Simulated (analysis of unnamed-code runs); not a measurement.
# Charge states of Cd_Al in AlP

Cd on an Al site (Cd_Al) in AlP (F4̄3m), in a supercell of 54 atoms. The total energies were computed with PBEsol in GPAW. Formation energies are given with chemical potentials of the pure elements. For Al that is the Al-rich limit. Other conditions shift all charge states alike, by an amount that depends on the compounds of Cd too. The solid line is the lowest formation energy, dotted lines continue each charge state, and the slope is the charge.

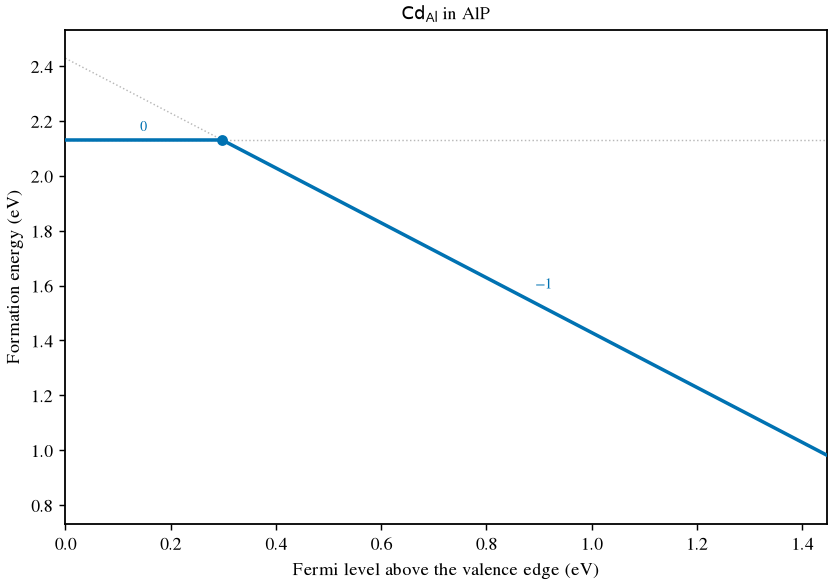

## Questions

1. Where is the level ε(0/−1)?
2. Does it act as a donor or an acceptor when the Fermi level is in the middle of the gap?

## Answers

1. 0.30 eV above the valence edge, which is 1.15 eV below the conduction edge.
2. As an acceptor: it is negatively charged.

Charge states from 0 to −1 were run. The corrections for finite cell size reach 0.13 eV. The gap of 1.45 eV is that of PBEsol, which is as a rule too small; with a hybrid functional levels can move by several tenths of an eV too. Cd is taken from the pure element. If one of its compounds is more stable under these conditions, the defect costs more, by the same amount in every charge state.

Measured cost of this study's runs, whether or not they are used above (PBEsol), all on 8 MPI ranks of Arm Neoverse V2, shared host:

| program | run | formula | atoms | charge | k-mesh | cutoff | wall time |
| --- | --- | --- | --- | --- | --- | --- | --- |
| Quantum ESPRESSO's pw.x and pp.x | relaxation of atoms and post-processing | Al26CdP27 | 54 | -1 | – | 544.2 eV | 8.4 min |
| Quantum ESPRESSO's pw.x and pp.x | SCF and post-processing | Al26CdP27 | 54 | -1 | 2×2×2 | 544.2 eV | 2.5 min |
